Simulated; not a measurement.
**La₃Nd: density, localisation and related maps**

```xyz
8
Lattice="5.2971 0.0000 0.0000 0.0000 5.2971 0.0000 0.0000 0.0000 10.4981" Properties=species:S:1:pos:R:3 pbc="T T T"
La    0.0000    2.6486    2.6245
La    2.6486    0.0000    7.8736
La    2.6486    0.0000    2.6245
La    0.0000    2.6486    7.8736
La    0.0000    0.0000    5.2491
La    2.6486    2.6486    0.0000
Nd    0.0000    0.0000    0.0000
Nd    2.6486    2.6486    5.2491
```

Space group I4/mmm; a structure from a database of computed crystals, not necessarily the ambient phase; computed pressure about −4 GPa in this cell; the SCF solution may not be the lowest one; Hubbard U of 4.5 eV on Nd f only; spin-polarised.

Computed with DFT, LDA+U, PAW with the program's default frozen-core files, scalar-relativistic.

The density is the valence pseudo-density of a PAW calculation; it isn't the true density close to the nuclei.

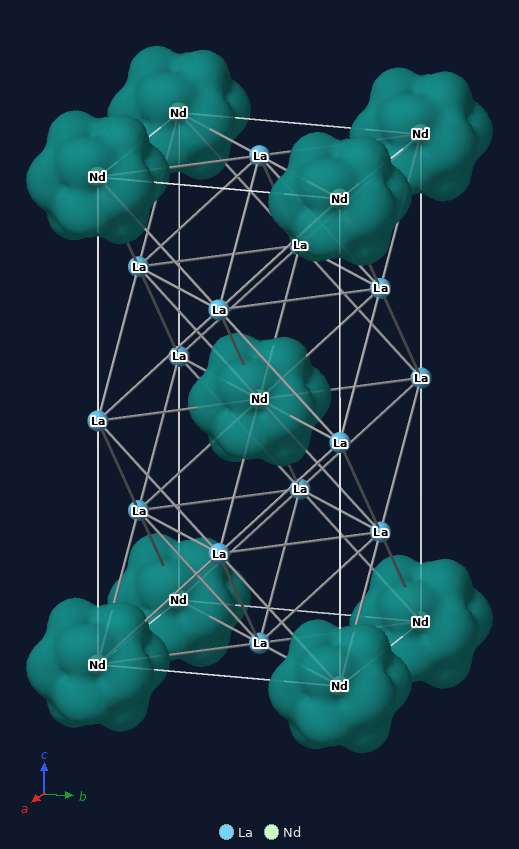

Figure 1. Isosurface of the spin density (up minus down) at +0.02 e/Å³ (teal), seen slightly off an axis. Sticks mark near contacts.

### Describe the spin distribution.

The spin density sits on Nd: +3.4 μB (×2) in one cell of 8 atoms, with smaller moments on other sites: La (up to +0.08 μB): parallel moments, as they must be, since the calculation's own cell holds one magnetic site. The cell of the calculation (4 atoms) carries 3.9 μB of net spin moment.

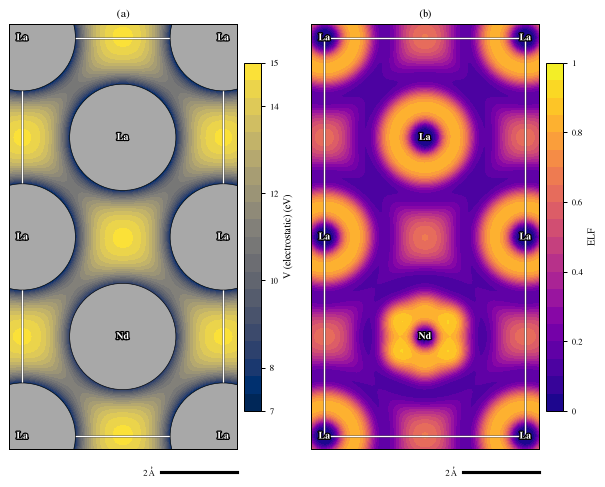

Figure 2. (a) electrostatic potential (local pseudopotential plus Hartree) felt by an electron; (b) ELF on the (010) plane of the conventional cell. Grey discs cover the atomic cores in the potential map.

### What do the fields say about this system?

Atoms in the plane: La and Nd. La–La (3.73 Å): the ELF is about 0.15 at the midpoint; no shared electron pair shows on this line. La–Nd (3.73 Å): the ELF is about 0.15 at the midpoint; no localised pair shows between them. The features right at La and Nd lie inside the PAW spheres, where the map follows smoothed inner orbitals and isn't to be read closely. Outside the cores the potential energy rises away from the atoms and is highest about 2.6 Å from the nearest atoms; its zero is arbitrary.

Run time: the run behind this (4 atoms in its input) took 81 s (wall time) on 2 threads of Intel Xeon 6975P-C (Granite Rapids), with a peak memory of 1.1 GiB. The command was `dft run input.yaml --threads 2 --pin off --max-ram 6144MiB --backend cpu --events-out ev --progress --plain --runs-dir out`. The host was shared, so the time is rough. The program was a development build.
